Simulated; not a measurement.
# WHO (sextet): wB97M-V, B2PLYP, PBE-QIDH, RPA-PBE over vertical spin and charge gaps and displaced geometries, def2-SVP

How well do these functionals follow the top wave-function level for WHO (sextet) over vertical spin and charge gaps and displaced geometries?

Method: def2-SVP, all electrons in the functionals, frozen cores in the correlation of double hybrids and RPA; program: unnamed code, Gaussian basis.

The runs, in order: wB97M-V, B2PLYP, PBE-QIDH, RPA-PBE, at charge 0, sextet; charge 0, quartet; charge 0, octet; charge 1, quintet; charge 1, septet; displaced geometry v1; displaced geometry v2 (not every functional at every point).

22 further runs of the same task are left out: 4 for a known fault of the program, 6 that didn't finish, 12 set aside as unsound or not needed. Runs told in other sessions of the task aren't counted.

### Step 1. The geometry

The geometry is a PBE0/def2-TZVP stationary point (not a proven minimum). No spin-orbit coupling is included. Elements past krypton take def2 core potentials.

3 atoms, charge 0, spin multiplicity 6.

Atoms are counted from 1 here; the program's logs count them from 0.

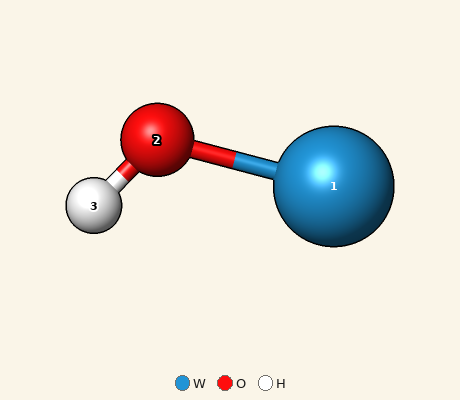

The geometry (tungsten blue, oxygen red, hydrogen white); atoms are numbered from 1 in the order of the file.

Geometry (Å):

```xyz
3
HOW
W     0.0000    0.0056    0.1650
O     0.0000   -0.1081   -1.7528
H     0.0000    0.7024   -2.2712
```

No dispersion term is added; wB97M-V holds VV10 nonlocal correlation.

The geometry shown and the zero of energy belong to the point charge 0, sextet. The yardstick, UCCSD(T), and other wave-function levels (R restricted, U unrestricted, valence and pair active spaces) come from earlier runs.

### Step 2. wB97M-V, charge 0, sextet

Input file in.yaml:

```yaml
crystal:
  periodic: [false, false, false]
  atoms:
    - {symbol: W, position_ang: [0.000000, 0.005553, 0.165001]}
    - {symbol: O, position_ang: [0.000000, -0.108057, -1.752846]}
    - {symbol: H, position_ang: [0.000000, 0.702391, -2.271247]}
basis:
  gaussian: {orbitals: def2-SVP}
magnetization: {spin_polarized: true, initial_magnetization: 5}
hamiltonian: {xc: {name: wB97M-V}}
output: {orbitals: {seedname: orbitals}}
```

The run is started by

```
$ dft run in.yaml --threads 1 --pin off --events-out ev --progress --plain --max-ram 2393MiB
```

The program printed, cut to the lines that bear on the results:

```text
Functional definition: wB97M-V
  name "wB97M-V"
  cite "Mardirossian & Head-Gordon, J. Chem. Phys. 144, 214110 (2016) doi:10.1063/1.4952647"
  cite "Becke, J. Chem. Phys. 107, 8554 (1997) doi:10.1063/1.475007"
  cite "Vydrov & Van Voorhis, J. Chem. Phys. 133, 244103 (2010) doi:10.1063/1.3521275"
  # Of w^i u^j: cxij and so on, Table III.
[...]
  gx(w, u) = 1 - cx + cx01*u + cx10*w
  gss(w, u) = css00 + css04*u^4 + css10*w + css20*w^2 + css43*w^4*u^3
  gos(w, u) = cos00 + cos10*w + (cos20 + cos21*u)*w^2 + (cos60 + cos61*u)*w^6
[...]
      + integral(e_c_pw_mod_opposite_spin*gos(b97_w_opposite, b97_u_opposite)) + vv10(b, c)
498 factors; integrals over basis functions are off by at most 7.7e-4 eV
119 factors; integrals over basis functions are off by at most 7.8e-4 eV
[...]
mean field -3881.03808730 eV, -142.6255190463 hartree, gradient 2.0e-5 eV, S^2 8.756405; 3 other end points of the search recorded, 0 dependent functions left out
reference -3881.03812395 eV, -142.6255203930 hartree; 14, 9 occupied and 37, 42 virtual orbitals, 498 factors
Total energy: -3881.03812395 eV, -142.6255203930 hartree
```

It took 14 s on 1 thread of Arm Neoverse V2, shared host; peak memory 0.25 GiB.

From the report: ⟨S²⟩ of the determinant 8.756 (pure sextet: 8.75).

### Step 3. wB97M-V, charge 0, quartet

in.yaml: that of step 2 with these lines changed.

```diff
@@ -8,4 +8,4 @@
   gaussian: {orbitals: def2-SVP}
-magnetization: {spin_polarized: true, initial_magnetization: 5}
+magnetization: {spin_polarized: true, initial_magnetization: 3}
 hamiltonian: {xc: {name: wB97M-V}}
-output: {orbitals: {seedname: orbitals}}
+output: {forces: true, orbitals: {seedname: orbitals}}
```

The command is unchanged.

The program printed:

```text
Functional definition: wB97M-V
  name "wB97M-V"
  cite "Mardirossian & Head-Gordon, J. Chem. Phys. 144, 214110 (2016) doi:10.1063/1.4952647"
  cite "Becke, J. Chem. Phys. 107, 8554 (1997) doi:10.1063/1.475007"
  cite "Vydrov & Van Voorhis, J. Chem. Phys. 133, 244103 (2010) doi:10.1063/1.3521275"
  # Of w^i u^j: cxij and so on, Table III.
  parameter omega = 0.3/bohr
  parameter cx = 0.15
  parameter cx01 = 1.007
  parameter cx10 = 0.259
  parameter css00 = 0.443
  parameter css04 = -1.437
  parameter css10 = -4.535
  parameter css20 = -3.390
  parameter css43 = 4.278
  parameter cos00 = 1.000
  parameter cos10 = 1.358
  parameter cos20 = 2.924
  parameter cos21 = -8.812
  parameter cos60 = -1.390
  parameter cos61 = 9.142
  parameter b = 6.0
  parameter c = 0.01
  gx(w, u) = 1 - cx + cx01*u + cx10*w
  gss(w, u) = css00 + css04*u^4 + css10*w + css20*w^2 + css43*w^4*u^3
  gos(w, u) = cos00 + cos10*w + (cos20 + cos21*u)*w^2 + (cos60 + cos61*u)*w^6
  exchange = spin_sum(e_x_unif_sr(omega)*gx(b97_w, b97_u_x)) + cx*exact_x_sr(omega) + exact_x_lr(omega)
  correlation = spin_sum(e_c_pw_mod_same_spin*gss(b97_w, b97_u_same))
      + integral(e_c_pw_mod_opposite_spin*gos(b97_w_opposite, b97_u_opposite)) + vv10(b, c)
498 factors; integrals over basis functions are off by at most 7.7e-4 eV
119 factors; integrals over basis functions are off by at most 7.8e-4 eV
mean field evaluation 1: about -3877.4801 eV, gradient 2.9e1 eV
mean field evaluation 2: about -3871.0031 eV, gradient 5.2e1 eV
mean field evaluation 4: about -3880.9469 eV, gradient 1.3e0 eV
mean field evaluation 8: about -3881.0412 eV, gradient 1.6e-1 eV
mean field evaluation 16: about -3881.0441 eV, gradient 9.9e-3 eV
mean field evaluation 32: about -3881.0441 eV, gradient 1.1e-4 eV
mean field -3881.04408668 eV, -142.6257395192 hartree, gradient 1.1e-5 eV, S^2 3.817960; 4 other end points of the search recorded, 0 dependent functions left out
the calculation of the forces begins
reference -3881.04412587 eV, -142.6257409597 hartree; 13, 10 occupied and 38, 41 virtual orbitals, 498 factors
Total energy: -3881.04412587 eV, -142.6257409597 hartree
Atom 0 at     0.000000     0.005553     0.165001 Å, force     0.000000    -0.064663    -2.153932 eV/Å
Atom 1 at     0.000000    -0.108057    -1.752846 Å, force    -0.000000    -0.398191     2.301061 eV/Å
Atom 2 at     0.000000     0.702391    -2.271247 Å, force     0.000000     0.462854    -0.147129 eV/Å
Dipole moment:    -0.000000     0.235215     0.081081 e Å
```

It took 26 s on 1 thread of Arm Neoverse V2, shared host; peak memory 0.25 GiB.

From the report: ⟨S²⟩ of the determinant 3.818 (pure quartet: 3.75).

From charge 0, sextet: -0.006 eV.

### Step 4. wB97M-V, charge 0, octet

in.yaml: that of step 3 with these lines changed.

```diff
@@ -8,4 +8,4 @@
   gaussian: {orbitals: def2-SVP}
-magnetization: {spin_polarized: true, initial_magnetization: 3}
+magnetization: {spin_polarized: true, initial_magnetization: 7}
 hamiltonian: {xc: {name: wB97M-V}}
-output: {forces: true, orbitals: {seedname: orbitals}}
+output: {orbitals: {seedname: orbitals}}
```

Same command.

The program printed, cut to the lines that bear on the results:

```text
Functional definition: wB97M-V
  name "wB97M-V"
  cite "Mardirossian & Head-Gordon, J. Chem. Phys. 144, 214110 (2016) doi:10.1063/1.4952647"
  cite "Becke, J. Chem. Phys. 107, 8554 (1997) doi:10.1063/1.475007"
  cite "Vydrov & Van Voorhis, J. Chem. Phys. 133, 244103 (2010) doi:10.1063/1.3521275"
  # Of w^i u^j: cxij and so on, Table III.
[...]
  gx(w, u) = 1 - cx + cx01*u + cx10*w
[...]
498 factors; integrals over basis functions are off by at most 7.7e-4 eV
119 factors; integrals over basis functions are off by at most 7.8e-4 eV
[...]
mean field -3874.86162066 eV, -142.3985380835 hartree, gradient 1.1e-5 eV, S^2 15.753420; 4 other end points of the search recorded, 0 dependent functions left out
reference -3874.86166255 eV, -142.3985396231 hartree; 15, 8 occupied and 36, 43 virtual orbitals, 498 factors
Total energy: -3874.86166255 eV, -142.3985396231 hartree
```

Wall time 21 s (1 thread of Arm Neoverse V2, shared host); peak memory 0.25 GiB.

From the report: ⟨S²⟩ of the determinant 15.753 (pure octet: 15.75).

From charge 0, sextet: +6.176 eV.

### Step 5. wB97M-V, charge 1, quintet

in.yaml: that of step 4 with these lines changed.

```diff
@@ -8,3 +8,4 @@
   gaussian: {orbitals: def2-SVP}
-magnetization: {spin_polarized: true, initial_magnetization: 7}
+total_charge: 1
+magnetization: {spin_polarized: true, initial_magnetization: 4}
 hamiltonian: {xc: {name: wB97M-V}}
```

The command is unchanged.

The program printed, cut to the lines that bear on the results:

```text
Functional definition: wB97M-V
  name "wB97M-V"
  cite "Mardirossian & Head-Gordon, J. Chem. Phys. 144, 214110 (2016) doi:10.1063/1.4952647"
  cite "Becke, J. Chem. Phys. 107, 8554 (1997) doi:10.1063/1.475007"
  cite "Vydrov & Van Voorhis, J. Chem. Phys. 133, 244103 (2010) doi:10.1063/1.3521275"
  # Of w^i u^j: cxij and so on, Table III.
[...]
  gx(w, u) = 1 - cx + cx01*u + cx10*w
[...]
498 factors; integrals over basis functions are off by at most 7.7e-4 eV
119 factors; integrals over basis functions are off by at most 7.8e-4 eV
[...]
mean field -3873.85171307 eV, -142.3614246643 hartree, gradient 2.0e-5 eV, S^2 6.026627; 4 other end points of the search recorded, 0 dependent functions left out
reference -3873.85175875 eV, -142.3614263429 hartree; 13, 9 occupied and 38, 42 virtual orbitals, 498 factors
Total energy: -3873.85175875 eV, -142.3614263429 hartree
```

Run time: 17 s. Hardware: 1 thread of Arm Neoverse V2, shared host; peak memory 0.25 GiB.

From the report: ⟨S²⟩ of the determinant 6.027 (pure quintet: 6.00).

From charge 0, sextet: +7.186 eV.

### Step 6. wB97M-V, charge 1, septet

in.yaml: that of step 5 with these lines changed.

```diff
@@ -9,4 +9,4 @@
 total_charge: 1
-magnetization: {spin_polarized: true, initial_magnetization: 4}
+magnetization: {spin_polarized: true, initial_magnetization: 6}
 hamiltonian: {xc: {name: wB97M-V}}
-output: {orbitals: {seedname: orbitals}}
+output: {forces: true, orbitals: {seedname: orbitals}}
```

Same command.

The program printed:

```text
Functional definition: wB97M-V
  name "wB97M-V"
  cite "Mardirossian & Head-Gordon, J. Chem. Phys. 144, 214110 (2016) doi:10.1063/1.4952647"
  cite "Becke, J. Chem. Phys. 107, 8554 (1997) doi:10.1063/1.475007"
  cite "Vydrov & Van Voorhis, J. Chem. Phys. 133, 244103 (2010) doi:10.1063/1.3521275"
  # Of w^i u^j: cxij and so on, Table III.
  parameter omega = 0.3/bohr
  parameter cx = 0.15
  parameter cx01 = 1.007
  parameter cx10 = 0.259
  parameter css00 = 0.443
  parameter css04 = -1.437
  parameter css10 = -4.535
  parameter css20 = -3.390
  parameter css43 = 4.278
  parameter cos00 = 1.000
  parameter cos10 = 1.358
  parameter cos20 = 2.924
  parameter cos21 = -8.812
  parameter cos60 = -1.390
  parameter cos61 = 9.142
  parameter b = 6.0
  parameter c = 0.01
  gx(w, u) = 1 - cx + cx01*u + cx10*w
  gss(w, u) = css00 + css04*u^4 + css10*w + css20*w^2 + css43*w^4*u^3
  gos(w, u) = cos00 + cos10*w + (cos20 + cos21*u)*w^2 + (cos60 + cos61*u)*w^6
  exchange = spin_sum(e_x_unif_sr(omega)*gx(b97_w, b97_u_x)) + cx*exact_x_sr(omega) + exact_x_lr(omega)
  correlation = spin_sum(e_c_pw_mod_same_spin*gss(b97_w, b97_u_same))
      + integral(e_c_pw_mod_opposite_spin*gos(b97_w_opposite, b97_u_opposite)) + vv10(b, c)
498 factors; integrals over basis functions are off by at most 7.7e-4 eV
119 factors; integrals over basis functions are off by at most 7.8e-4 eV
mean field evaluation 1: about -3866.5057 eV, gradient 3.0e1 eV
mean field evaluation 2: about -3867.9617 eV, gradient 2.4e1 eV
mean field evaluation 4: about -3869.9779 eV, gradient 7.3e-1 eV
mean field evaluation 8: about -3870.0391 eV, gradient 1.4e-1 eV
mean field evaluation 16: about -3870.0404 eV, gradient 2.7e-3 eV
mean field evaluation 32: about -3870.0353 eV, gradient 9.2e-1 eV
mean field -3870.04041404 eV, -142.2213620083 hartree, gradient 1.8e-5 eV, S^2 12.003527; 1 other end points of the search recorded, 0 dependent functions left out
the calculation of the forces begins
reference -3870.04046006 eV, -142.2213636994 hartree; 14, 8 occupied and 37, 43 virtual orbitals, 498 factors
Total energy: -3870.04046006 eV, -142.2213636994 hartree
Atom 0 at     0.000000     0.005553     0.165001 Å, force     0.000000     0.171109     6.247811 eV/Å
Atom 1 at     0.000000    -0.108057    -1.752846 Å, force    -0.000000    -1.302494    -5.053200 eV/Å
Atom 2 at     0.000000     0.702391    -2.271247 Å, force     0.000000     1.131385    -1.194611 eV/Å
Dipole moment:    -0.000000     0.279711    -0.496244 e Å
```

Wall time 17 s (1 thread of Arm Neoverse V2, shared host); peak memory 0.25 GiB.

From the report: ⟨S²⟩ of the determinant 12.004 (pure septet: 12.00).

From charge 0, sextet: +10.998 eV.

### Step 7. wB97M-V, displaced geometry v1

Input file in.yaml:

```yaml
crystal:
  periodic: [false, false, false]
  atoms:
    - {symbol: W, position_ang: [-0.000170, 0.006622, 0.166159]}
    - {symbol: O, position_ang: [-0.001003, -0.123130, -1.762841]}
    - {symbol: H, position_ang: [0.046961, 0.746628, -2.323855]}
basis:
  gaussian: {orbitals: def2-SVP}
magnetization: {spin_polarized: true, initial_magnetization: 5}
hamiltonian: {xc: {name: wB97M-V}}
output: {orbitals: {seedname: orbitals}}
```

The command is unchanged.

The program printed, cut to the lines that bear on the results:

```text
Functional definition: wB97M-V
  name "wB97M-V"
  cite "Mardirossian & Head-Gordon, J. Chem. Phys. 144, 214110 (2016) doi:10.1063/1.4952647"
  cite "Becke, J. Chem. Phys. 107, 8554 (1997) doi:10.1063/1.475007"
  cite "Vydrov & Van Voorhis, J. Chem. Phys. 133, 244103 (2010) doi:10.1063/1.3521275"
  # Of w^i u^j: cxij and so on, Table III.
[...]
  gx(w, u) = 1 - cx + cx01*u + cx10*w
[...]
496 factors; integrals over basis functions are off by at most 1.7e-3 eV
118 factors; integrals over basis functions are off by at most 7.8e-4 eV
[...]
mean field -3880.93496296 eV, -142.6217292966 hartree, gradient 3.4e-5 eV, S^2 8.756795; 3 other end points of the search recorded, 0 dependent functions left out
reference -3880.93499970 eV, -142.6217306467 hartree; 14, 9 occupied and 37, 42 virtual orbitals, 496 factors
Total energy: -3880.93499970 eV, -142.6217306467 hartree
```

Wall time 17 s (1 thread of Arm Neoverse V2, shared host); peak memory 0.25 GiB.

From the report: ⟨S²⟩ of the determinant 8.757 (pure sextet: 8.75).

From charge 0, sextet: +0.103 eV.

### Step 8. wB97M-V, displaced geometry v2

Input file in.yaml:

```yaml
crystal:
  periodic: [false, false, false]
  atoms:
    - {symbol: W, position_ang: [0.013577, 0.005007, 0.164060]}
    - {symbol: O, position_ang: [-0.151297, -0.100230, -1.742193]}
    - {symbol: H, position_ang: [-0.074677, 0.677795, -2.268774]}
basis:
  gaussian: {orbitals: def2-SVP}
magnetization: {spin_polarized: true, initial_magnetization: 5}
hamiltonian: {xc: {name: wB97M-V}}
output: {forces: true, orbitals: {seedname: orbitals}}
```

Same command.

The program printed:

```text
Functional definition: wB97M-V
  name "wB97M-V"
  cite "Mardirossian & Head-Gordon, J. Chem. Phys. 144, 214110 (2016) doi:10.1063/1.4952647"
  cite "Becke, J. Chem. Phys. 107, 8554 (1997) doi:10.1063/1.475007"
  cite "Vydrov & Van Voorhis, J. Chem. Phys. 133, 244103 (2010) doi:10.1063/1.3521275"
  # Of w^i u^j: cxij and so on, Table III.
  parameter omega = 0.3/bohr
  parameter cx = 0.15
  parameter cx01 = 1.007
  parameter cx10 = 0.259
  parameter css00 = 0.443
  parameter css04 = -1.437
  parameter css10 = -4.535
  parameter css20 = -3.390
  parameter css43 = 4.278
  parameter cos00 = 1.000
  parameter cos10 = 1.358
  parameter cos20 = 2.924
  parameter cos21 = -8.812
  parameter cos60 = -1.390
  parameter cos61 = 9.142
  parameter b = 6.0
  parameter c = 0.01
  gx(w, u) = 1 - cx + cx01*u + cx10*w
  gss(w, u) = css00 + css04*u^4 + css10*w + css20*w^2 + css43*w^4*u^3
  gos(w, u) = cos00 + cos10*w + (cos20 + cos21*u)*w^2 + (cos60 + cos61*u)*w^6
  exchange = spin_sum(e_x_unif_sr(omega)*gx(b97_w, b97_u_x)) + cx*exact_x_sr(omega) + exact_x_lr(omega)
  correlation = spin_sum(e_c_pw_mod_same_spin*gss(b97_w, b97_u_same))
      + integral(e_c_pw_mod_opposite_spin*gos(b97_w_opposite, b97_u_opposite)) + vv10(b, c)
498 factors; integrals over basis functions are off by at most 7.7e-4 eV
118 factors; integrals over basis functions are off by at most 7.8e-4 eV
mean field evaluation 1: about -3877.4580 eV, gradient 2.9e1 eV
mean field evaluation 2: about -3875.0775 eV, gradient 4.0e1 eV
mean field evaluation 4: about -3880.9143 eV, gradient 1.2e0 eV
mean field evaluation 8: about -3881.0210 eV, gradient 9.2e-2 eV
mean field evaluation 16: about -3881.0218 eV, gradient 3.8e-3 eV
mean field evaluation 32: about -3880.9155 eV, gradient 1.7e0 eV
mean field -3881.02181668 eV, -142.6249211118 hartree, gradient 1.9e-5 eV, S^2 8.756259; 3 other end points of the search recorded, 0 dependent functions left out
the calculation of the forces begins
reference -3881.02185328 eV, -142.6249224568 hartree; 14, 9 occupied and 37, 42 virtual orbitals, 498 factors
Total energy: -3881.02185328 eV, -142.6249224568 hartree
Atom 0 at     0.013577     0.005007     0.164060 Å, force     0.033208    -0.006995     0.438562 eV/Å
Atom 1 at    -0.151297    -0.100230    -1.742193 Å, force    -0.134200    -1.079170     0.373033 eV/Å
Atom 2 at    -0.074677     0.677795    -2.268774 Å, force     0.100991     1.086165    -0.811595 eV/Å
Dipole moment:     0.054774     0.227515     0.260276 e Å
```

Wall time 15 s (1 thread of Arm Neoverse V2, shared host); peak memory 0.25 GiB.

From the report: ⟨S²⟩ of the determinant 8.756 (pure sextet: 8.75).

From charge 0, sextet: +0.016 eV.

[end of part 1 of 3]
